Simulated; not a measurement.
# TiO2 (model structure) sheet: optical absorption, part 2 of 2

Aim: how much light one layer of TiO2 (model structure) absorbs, and at which energies. The structure is a model built here, which may or may not match a known phase.

DFT, PBE, plane-wave PAW, default files, scalar-relativistic, independent-particle optical response without local fields.

So far: The structure; Relaxation.

### Step 3. Ground state and bands

First the ground state: is it a metal or has it a gap?

This step: DFT, PBE, plane-wave PAW, default files, scalar-relativistic, ground state.

The cell differs from the one that the last finished run ended in (c 28.343 → 16.930 Å).

The input, input.yaml:

```yaml
crystal:
  lattice:
    - [2.9891907318, 3.1e-09, 0.0]
    - [-1.4945953686, 2.588715109, 0.0]
    - [0.0, 0.0, 16.93]
  atoms:
    - { symbol: Ti, position: [0.0, 0.0, 0.500000151] }
    - { symbol: O, position: [0.6666666667, 0.3333333333, 0.5570020487] }
    - { symbol: O, position: [0.3333333333, 0.6666666667, 0.4429979513] }
kpoints:
  mp_grid: { grid: [10, 10, 1] }
  band_path:
    path:
      - [0.0, 0.0, 0.0]
      - [0.5, 0.0, 0.0]
      - [0.33333333, 0.33333333, 0.0]
      - [0.0, 0.0, 0.0]
    npoints: 20
scf:
  occupations: { method: fermi_dirac, width: 0.05 }
  n_extra_bands: 7
hamiltonian:
  xc: pbe
  pseudopotentials: { kind: paw }
output:
  forces: true
  stress: true
  populations: true
  write_bands: true
  write_density: true
  write_potential: true
  elf: true
  volumetric_format: npy
```

Run with:

```bash
$ dft run input.yaml --threads 4 --pin off --max-ram 8192MiB --backend cpu --events-out ev --progress --plain --runs-dir out
```

Numbers of over 12 decimals in the logs are rounded to 6 here.

The log of the run:

```text
Warning: the atoms were moved onto the symmetric positions of the space group found under crystal.symmetry.tolerance 1.0e-5 (fractional; no operation is sought that the atoms, as they stand in a round, miss by more than twice it, and no atom is moved by as much as it), and the run uses the moved positions. Before a round's move an operation carried an atom to 3.41e-6 Å from where it should land, the largest such dist [...]
[...]
Crystal: 3 atoms, lattice volume = 131.007 Å³
Basis set: ecut = 420 eV, 2481 PW (Γ), exchange–correlation on 40×40×240 points (8 copies of the dense FFT grid, shifted against one another)
Bands: 19, of which v1, the nominal top of the filled ones, is band 12 counted from 1 (11 counted from 0)
Symmetry: 12 space group operations
[...]
k-points: 14 of 100
[...]
SCF iter   1: F=—  HF=-3638.318288 eV  |F-HF|=—  |Δ(HF+E_count)|=         —  Δρ=2.82e-3  dr2=4.09e-3  ethr=1.77e-3  ⟨swp⟩=7.6  Hψ=1577  notcnv=0
[...]
SCF iter   7: F=-3638.318378 eV  HF=-3638.318378 eV  |F-HF|=5.97e-8  |Δ(HF+E_count)|=   7.76e-7  Δρ=4.18e-6  dr2=7.46e-9  ethr=4.17e-10  ⟨swp⟩=18.8  Hψ=2313  notcnv=0
SCF 1 converged in 7 iterations: F = -3638.318378 eV  dr2 = 7.46e-9
[...]
NSCF: frozen V_eff on 61 k-points
WARN: The output density's exchange-correlation potential varies sharply where the density is thin. Do not read a vacuum level from v_tot or v_xc, or from such a field of the output density. On a cell that repeats whose density bears no net charge and no dipole along the vacuum's axis use v_es (v_loc + v_h of the components); under efield.dipole_correction with no amplitude use v_es + v_field, which holds any externa [...]
SCF converged after 7 iterations
Free energy (F): -3638.318378 eV
[...]
Internal energy: -3638.318378 eV  (E = F + TS)
E sigma→0 (E₀):  -3638.318378 eV
Fermi energy:    -2.903952 eV
[...]
--- Forces (eV/Å), atoms counted from 1 ---
  atom   1  Ti    -0.00000000     0.00000000     0.00000000
  atom   2  O     -0.00000000    -0.00000000    -0.00240215
  atom   3  O      0.00000000     0.00000000     0.00240215
  max |Σ_I F_I| component: 1.85e-17 eV/Å
--- Stress (GPa, compression-positive) ---
        0.005368      -0.000000       0.000000
       -0.000000       0.005368       0.000000
        0.000000       0.000000      -0.007115
  P = ⅓ Tr σ = 0.0012 GPa (0.012 kbar)
--- Band table (eV; the first three rows and the last of 14) ---
  k-point 0: bands = [... 8 lower, -7.9148, -4.9425, -4.4783, -4.4783, -1.5876, -1.5876, 0.1183, 2.5946, ... 3 higher]
  k-point 1: bands = [... 8 lower, -7.7941, -4.9962, -4.7129, -4.6927, -1.4537, -1.3569, 0.0787, 2.2570, ... 3 higher]
  k-point 2: bands = [... 8 lower, -7.4398, -5.9538, -5.1105, -4.3958, -1.2620, -0.9186, -0.0582, 1.7530, ... 3 higher]
  k-point 13: bands = [... 8 lower, -6.9458, -5.8510, -5.7724, -5.2222, -1.3334, -0.3765, -0.3002, 1.9717, ... 3 higher]
--- Löwdin populations: 3 sites ---
  site symbol       q [e]
     0     Ti     10.6509
     1      O      6.6271
     2      O      6.6271
  spilling = 0.003952 (of n_electrons = 24.000000)
```

It took 1.4 s on 4 threads of Intel Xeon 6975P-C (Granite Rapids), shared host; peak memory 0.44 GiB.

In the SCF lines HF is the Harris–Foulkes energy and dr2 the Hartree energy of the density residual, in eV; the loop may stop once dr2 is under the threshold and the program's other checks hold. Hψ counts applications of the Hamiltonian.

Read-outs, printed or worked out from the files:

- free energy: -3638.3184 eV
- Fermi energy: -2.904 eV
- gap by band count: 2.720 eV
- electrons: 24
- symmetry operations: 12
- gap on the k-mesh: 2.720 eV
- gap on the path: 2.706 eV
- least direct gap on the path: 2.891 eV

There is a gap, 2.71 eV on the path, so no carriers' term is needed.

Electronic bands along the path, in eV, zero at the Fermi level; v1 is the highest filled band, c1 the lowest empty one:

| point | v4 | v3 | v2 | v1 | c1 | c2 | c3 | c4 |
| --- | --- | --- | --- | --- | --- | --- | --- | --- |
| Γ | -5.01 | -2.04 | -1.57 | -1.57 | 1.32 | 1.32 | 3.02 | 5.50 |
| M | -3.94 | -3.08 | -2.60 | -2.04 | 1.56 | 2.35 | 2.42 | 4.93 |
| K | -4.16 | -2.83 | -2.83 | -2.46 | 1.53 | 2.59 | 2.59 | 4.89 |
| Γ | -5.01 | -2.04 | -1.57 | -1.57 | 1.32 | 1.32 | 3.02 | 5.50 |

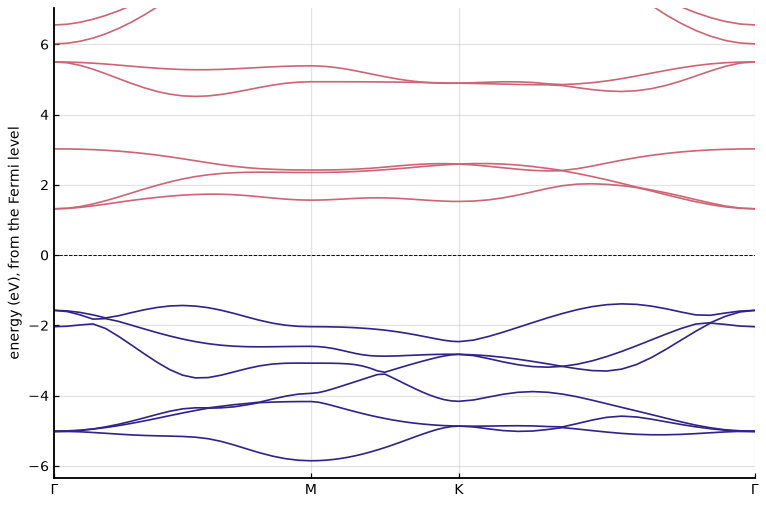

Electronic bands along the path; lines of filled and empty bands in two colours.

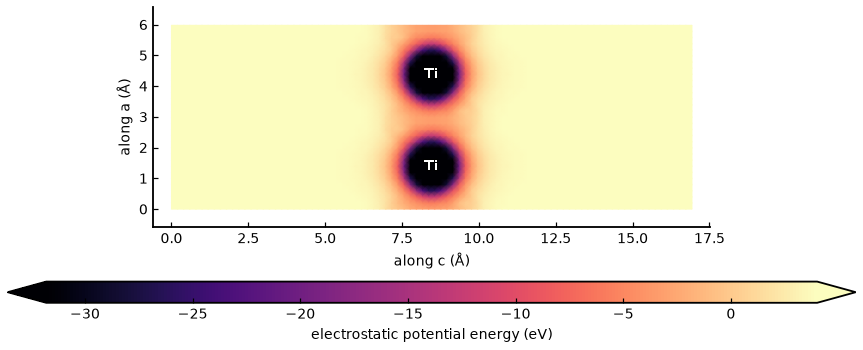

Electrostatic potential energy in the ca plane at fractional y = 0.000, with atoms of Ti within 0.2 Å of it. With pseudopotentials it is smooth inside the atoms' cores, unlike the true potential. The map starts off the cell's origin, so that atoms lie inside it.

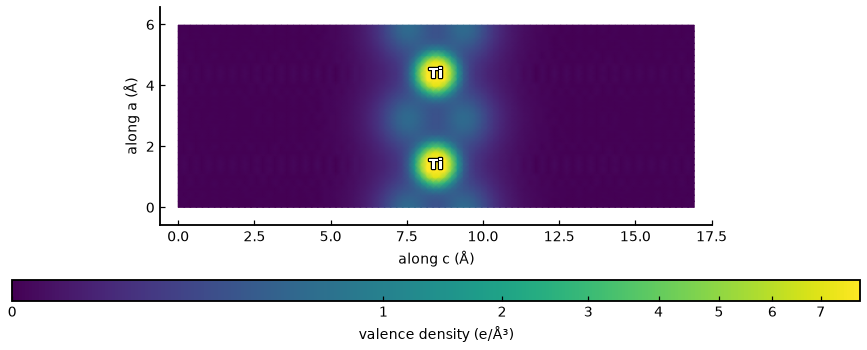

Valence density in the ca plane at fractional y = 0.000, with atoms of Ti within 0.2 Å of it. It is the smooth field of the valence electrons, not physical close to the nuclei. The map starts off the cell's origin, so that atoms lie inside it. The colour scale is stretched toward low values.

### Step 4. Spectrum

With the density converged, the vertical transitions are summed over the zone.

This step: DFT, PBE, plane-wave PAW, default files, scalar-relativistic, independent-particle optical response without local fields.

input.yaml, the sections that differ from step 3:

```yaml
kpoints:
  mp_grid: { grid: [10, 10, 1] }
scf:
  occupations: { method: fixed }
output:
  optics:
    e_range: [0, 12]
    de: 0.05
    sigma: 0.15
    nscf_kmesh: { grid: [18, 18, 1] }
    bands: { spectra_wanted_up_to: 12 }
# crystal, hamiltonian: as in step 3
```

The log of the run:

```text
[...]
Crystal: 3 atoms, lattice volume = 131.007 Å³
Basis set: ecut = 420 eV, 2481 PW (Γ)
Bands: 16, of which v1, the nominal top of the filled ones, is band 12 counted from 1 (11 counted from 0)
Symmetry: 12 space group operations
[...]
k-points: 14 of 100
[...]
SCF iter   1: F=—  HF=-3638.318811 eV  |F-HF|=—  |Δ(HF+E_count)|=         —  Δρ=2.82e-3  dr2=4.14e-3  ethr=1.77e-3  ⟨swp⟩=4.5  Hψ=1122  notcnv=0  defer=17
[...]
SCF iter  10: F=-3638.318367 eV  HF=-3638.318367 eV  |F-HF|=2.27e-12  |Δ(HF+E_count)|=  6.82e-12  Δρ=2.39e-8  dr2=7.20e-13  ethr=1.00e-12  ⟨swp⟩=6.1  Hψ=778  notcnv=0
SCF 1 converged in 10 iterations: F = -3638.318367 eV  dr2 = 7.20e-13
[...]
output.optics: what the bands over the 27 summed would add to eps1, eps2 and the energy-loss function is held between a lower and an upper bound (14 Lanczos steps). eps1, eps2 and their loss function (loss_summed_bands) are given on every row as the summed bands alone make them. Along an axis, on a row where the two bounds hold the loss function to about 1 % of the greater of itself and 0.5 % of |1/eps|, its cell (loss_completed) is given, with the completed eps1 and eps2 that it is formed of (a cell that is left empty reads nan in the table and null in the record). The two bounds hold it so along every axis on all 241 rows up to 12.000 eV. [rest of the remark cut]
SCF converged after 10 iterations
Free energy (F): -3638.318367 eV
[...]
Internal energy: -3638.318367 eV  (E = F + TS)
E sigma→0 (E₀):  -3638.318367 eV
Fermi energy:    -4.308021 eV
[...]
--- Band table (eV; the first three rows and the last of 14) ---
  k-point 0: bands = [... 8 lower, -7.9148, -4.9425, -4.4783, -4.4783, -1.5876, -1.5876, 0.1182, 2.5945]
  k-point 1: bands = [... 8 lower, -7.7941, -4.9962, -4.7130, -4.6927, -1.4538, -1.3569, 0.0786, 2.2570]
  k-point 2: bands = [... 8 lower, -7.4399, -5.9538, -5.1106, -4.3959, -1.2620, -0.9187, -0.0583, 1.7530]
  k-point 13: bands = [... 8 lower, -6.9458, -5.8510, -5.7724, -5.2222, -1.3334, -0.3765, -0.3003, 1.9716]
```

Elapsed: 7 s, on 4 threads; peak memory 0.69 GiB; 23 s of CPU time.

Read-outs, printed or worked out from the files:

```
static polarisability along x                         : 2.304 Å
onset (0.5 % absorbance, or the direct gap if higher) : 2.891 eV
strongest absorbance peak                             : 7.126 eV
peak absorbance                                       : 17.62 %
least direct gap on the mesh                          : 2.891 eV
bands summed                                          : 27
spectra valid up to                                   : 16.39 eV
program's estimate of the k-sum error in Im epsilon   : 0.06 %
electrons in the f-sum                                : 10.17
```

The absorbance of the free sheet, E ∥ x or y has structure finer than the step of the table below, so its rows give means over 0.5 eV, whole bins alone (the curve runs from 0 to 12 eV). Peaks (eV: height): 4.40: 12.0, 5.50: 8.45, 7.15: 17.6, 7.95: 14.1, 9.75: 6.92.

Absorbance of the free sheet, E ∥ x or y against photon energy; means over each step:

| photon energy (eV) | absorbance of the free sheet, E ∥ x or y (%) |
| --- | --- |
| 2.0 | 0 |
| 2.5 | 0.0294 |
| 3.0 | 2.68 |
| 3.5 | 5.92 |
| 4.0 | 5.90 |
| 4.5 | 9.90 |
| 5.0 | 7.00 |
| 5.5 | 6.93 |
| 6.0 | 10.9 |
| 6.5 | 13.1 |
| 7.0 | 16.2 |
| 7.5 | 11.1 |
| 8.0 | 10.9 |
| 8.5 | 4.67 |
| 9.0 | 4.36 |
| 9.5 | 4.45 |
| 10.0 | 3.48 |
| 10.5 | 1.37 |
| 11.0 | 1.14 |
| 11.5 | 1.06 |

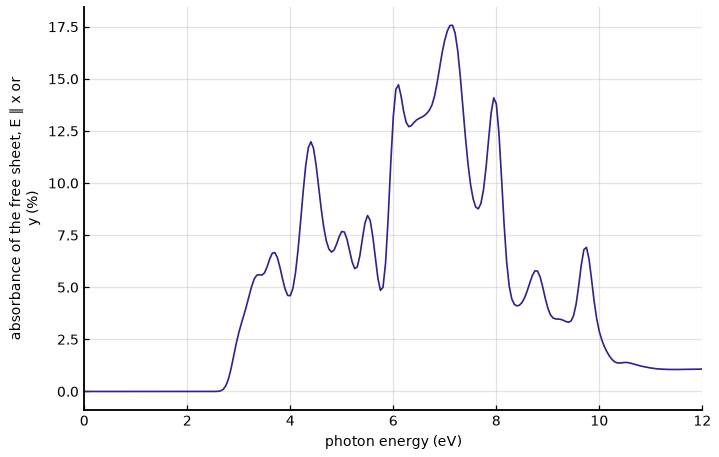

Absorbance of the free sheet, E ∥ x or y, plotted against photon energy.

The Im polarisability per area, E ∥ x or y has structure finer than the step of the table below, so its rows give means over 0.5 eV, whole bins alone (the curve runs from 0 to 12 eV). Peaks (eV: height): 3.65: 3.06, 4.40: 4.89, 5.50: 2.64, 6.10: 4.48, 7.10: 4.77, 7.95: 3.27, 9.75: 1.20.

Im polarisability per area, E ∥ x or y against photon energy; means over each step:

| photon energy (eV) | Im polarisability per area, E ∥ x or y (Å) |
| --- | --- |
| 2.0 | 0 |
| 2.5 | 0.0171 |
| 3.0 | 1.42 |
| 3.5 | 2.83 |
| 4.0 | 2.47 |
| 4.5 | 3.89 |
| 5.0 | 2.37 |
| 5.5 | 2.14 |
| 6.0 | 3.26 |
| 6.5 | 3.67 |
| 7.0 | 4.39 |
| 7.5 | 2.66 |
| 8.0 | 2.44 |
| 8.5 | 0.906 |
| 9.0 | 0.801 |
| 9.5 | 0.770 |
| 10.0 | 0.577 |
| 10.5 | 0.208 |
| 11.0 | 0.165 |
| 11.5 | 0.146 |

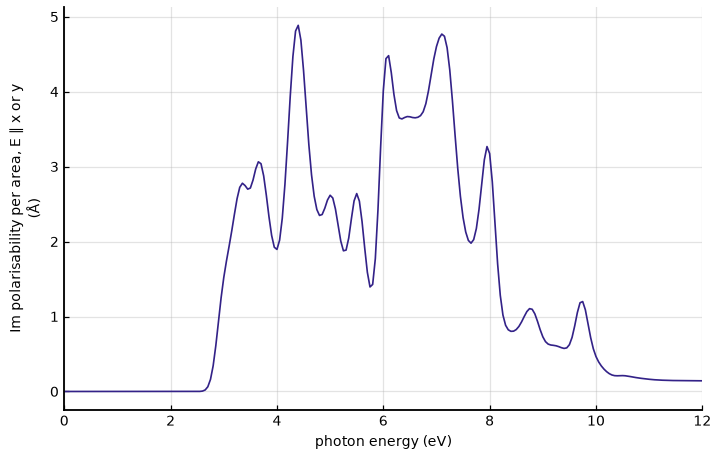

Im polarisability per area, E ∥ x or y, plotted against photon energy.

Table of Re polarisability per area, E ∥ x or y by photon energy:

| photon energy (eV) | Re polarisability per area, E ∥ x or y (Å) |
| --- | --- |
| 0 | 2.30 |
| 1 | 2.40 |
| 2 | 2.81 |
| 3 | 4.60 |
| 4 | 2.91 |
| 5 | 1.08 |
| 6 | 2.89 |
| 7 | -0.0235 |
| 8 | -2.20 |
| 9 | -1.38 |
| 10 | -1.30 |
| 11 | -0.578 |
| 12 | -0.274 |

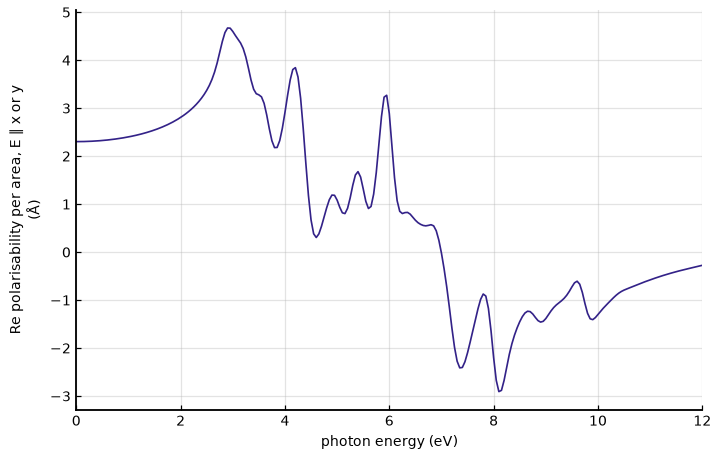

Re polarisability per area, E ∥ x or y against photon energy.

### Step 5. Static response with local fields

Perturbation theory gives the static response with local fields and the functional's kernel, and it needs no empty bands.

This step: DFT, PBE, plane-wave PAW, default files, scalar-relativistic, static field response by perturbation theory with local fields.

input.yaml, the sections that differ from step 4:

```yaml
crystal:
  lattice:
    - [2.9891907318, 3.1e-09, 0.0]
    - [-1.4945953686, 2.588715109, 0.0]
    - [0.0, 0.0, 16.93]
  atoms:
    - { symbol: Ti, position: [0.0, 0.0, 0.500000151] }
    - { symbol: O, position: [0.6666666667, 0.3333333333, 0.5570020487] }
    - { symbol: O, position: [0.3333333333, 0.6666666667, 0.4429979513] }
  periodic: [true, true, false]
dielectric: {}
# kpoints, scf, hamiltonian: as in step 4
# output: removed
```

The log of the run:

```text
[...]
Warning: crystal.symmetry: narrowed to the stabiliser of the run's FFT grids — unitary ops 12 → 6. A dielectric: run reduces its k-points by its symmetry operations and, unless it solves one direction alone, fills in the field directions that it does not solve by them, which is exact only for operations that map its FFT grids onto themselves: under any other, a row that it fills in would bear another direction's share of the grids' error, or an atom's Born charges a like atom's. Excluded: 6 operations. The run can therefore solve more perturbations, solve them on more k-points, or both, and cost more. [rest of the remark cut]
[...]
Crystal: 3 atoms, lattice volume = 214.039 Å³
Basis set: ecut = 420 eV, 4053 PW (Γ), exchange–correlation on 40×40×384 points (8 copies of the dense FFT grid, shifted against one another)
Bands: 16, of which v1, the nominal top of the filled ones, is band 12 counted from 1 (11 counted from 0)
Symmetry: 12 space group operations
k-points: 31 of 100 (irreducible under 2 space group operations, time reversal used)
[...]
SCF iter   1: F=—  HF=-3638.318396 eV  |F-HF|=—  |Δ(HF+E_count)|=         —  Δρ=2.20e-3  dr2=3.89e-3  ethr=1.77e-3  ⟨swp⟩=6.3  Hψ=3015  notcnv=0  defer=44
[...]
SCF iter   9: F=-3638.318340 eV  HF=-3638.318340 eV  |F-HF|=3.73e-11  |Δ(HF+E_count)|=  6.60e-10  Δρ=1.09e-7  dr2=1.07e-11  ethr=1.00e-12  ⟨swp⟩=10.1  Hψ=2852  notcnv=0
SCF 1 converged in 9 iterations: F = -3638.318340 eV  dr2 = 1.07e-11
[...]
DFPT response loops at Γ: preconditioner auto → none (the input reference at scf.mixing.eps_inf says where Resta's filter doesn't serve); β = 0.50; Broyden in place of MSR1
── the response to a field inside a basis, on 10×10×1 k-points: an SCF that follows is theirs, and a resumed run solves both again ──
Bands: 13, of which v1, the nominal top of the filled ones, is band 12 counted from 1 (11 counted from 0)
k-points: 30 of 100 (irreducible under 2 space group operations, time reversal used)
[...]
Eigensolver: Dense (30 Hₖ)
SCF iter   1: F=—  HF=-3638.319156 eV  |F-HF|=—  |Δ(HF+E_count)|=         —  Δρ=1.81e-4  dr2=1.38e-5  ethr=1.00e-1
[...]
SCF iter   5: F=-3638.319159 eV  HF=-3638.319159 eV  |F-HF|=3.86e-9  |Δ(HF+E_count)|=   6.31e-8  Δρ=2.69e-6  dr2=3.94e-9  ethr=4.89e-10
SCF 1 converged in 5 iterations: F = -3638.319159 eV  dr2 = 3.94e-9
[...]
SCF converged after 9 iterations
Free energy (F): -3638.318340 eV
[...]
Internal energy: -3638.318340 eV  (E = F + TS)
E sigma→0 (E₀):  -3638.318340 eV
Fermi energy:    -8.301321 eV
[...]
--- Band table (eV; the first three rows and the last of 31) ---
  k-point 0: bands = [... 8 lower, -11.9082, -8.9359, -8.4717, -8.4717, -5.5809, -5.5809, -3.8750, -1.3988]
  k-point 1: bands = [... 8 lower, -11.7874, -8.9895, -8.7063, -8.6860, -5.4471, -5.3502, -3.9147, -1.7364]
  k-point 2: bands = [... 8 lower, -11.4332, -9.9471, -9.1039, -8.3892, -5.2553, -4.9120, -4.0516, -2.2404]
  k-point 30: bands = [... 8 lower, -10.6953, -10.0583, -9.9223, -8.8343, -5.1161, -4.4921, -4.3895, -2.0531]
--- Dielectric response (ions clamped): 3 representative field directions + reference, inside a basis on a mesh of 100 k-points (Σ response iterations 15) ---
  ε∞ (high-frequency dielectric tensor):
        2.028959    -0.000000     0.000000
       -0.000000     2.028959    -0.000000
        0.000000    -0.000000     1.108803
  α∞ (the layer's polarisability for a field applied outside it; Å, Gaussian; ε∞ is over the cell's 27.660 Å):
        2.264869    -0.000000     0.000000
       -0.000000     2.264869    -0.000000
        0.000000    -0.000000     0.239489
  Born effective charges Z* (e; rows j = field, columns β = displacement):
    site 0:
         7.03034   -0.00000    0.00000
        -0.00000    7.03034   -0.00000
         0.00000   -0.00000    0.69788
    site 1:
        -3.51517    0.00000   -0.00000
         0.00000   -3.51517    0.00000
        -0.00000    0.00000   -0.34894
    site 2:
        -3.51517    0.00000   -0.00000
        -0.00000   -3.51517    0.00000
        -0.00000    0.00000   -0.34894
  Z* charge neutrality: 3.316e-3 e pre-enforcement
  solved inside a basis spanned on kpoints, on 10×10×1 k-points, its susceptibility summed on 14×14×1: ε∞ is read to err by 4.9e-3, Z* by 2.8e-2 e (field_mesh: kpoints solves on kpoints); Z* is corrected for what the basis lacks
```

The job ended after 16 s (4 threads; peak memory 0.89 GiB).

This step gave:

| Property | Result |
| --- | --- |
| static polarisability along x | 2.265 Å |

Polarisability per area with local fields (Å):

```
2.26 0.00 0.00
0.00 2.26 0.00
0.00 0.00 0.24
```

Diagonal elements. Born, by row:

| atom | Z*xx (e) | Z*yy (e) | Z*zz (e) |
| --- | --- | --- | --- |
| Ti1 | 7.03 | 7.03 | 0.698 |
| O2 | -3.515 | -3.515 | -0.349 |
| O3 | -3.515 | -3.515 | -0.349 |

The principal values of the polarisability per area with local fields are 0.24, 2.26 and 2.26 Å.

### Step 6. Results

```
gap on the path                                                   : 2.71 eV
least direct gap on the path                                      : 2.89 eV
static polarisability along x                                     : 2.30 Å
onset (0.5 % absorbance, or the direct gap if higher)             : 2.89 eV
strongest absorbance peak                                         : 7.13 eV
peak absorbance                                                   : 17.6 %
static polarisability along x (static response with local fields) : 2.26 Å
```

At this level (PBE, independent particles) the TiO2 sheet has a static in-plane polarisability of 2.30 Å (2.26 Å with local fields) and absorbs 0.0 % of green light at normal incidence. The gap is indirect (2.71 eV), so absorption without phonons can begin only at the direct gap of 2.89 eV. Lines 0.15 eV wide carry a tail of absorption under the direct gap, past the threshold already at 2.78 eV. In the base run the highest peak of the absorbance is 17.6 % of normally incident light, at 7.13 eV (E ∥ x, up to 12 eV). With local fields and the functional's kernel the static response is 2.26 against 2.30 for independent particles (-2 %). In the base spectrum excitons and phonon-assisted transitions are missing, and so are local fields; PBE gaps are as a rule too small, which pulls the onset down and the polarisability up. In the base run ε includes the program's bounded estimate of what the bands above those summed add. In the base run the cell is 16.9 Å high, and the in-plane polarisability is (ε − 1) times that height over 4π; a run in another cell uses its own height.

[Logs are printed without paths, hosts, clocks, repeated set-up lines and the standing remarks that a program may print on its own settings, such as how far it seeks lower states.]

[Hosts, paths, dates, database ids (printed as entryN), source tags and the programs' standing remarks are cut or masked in the printed files.]
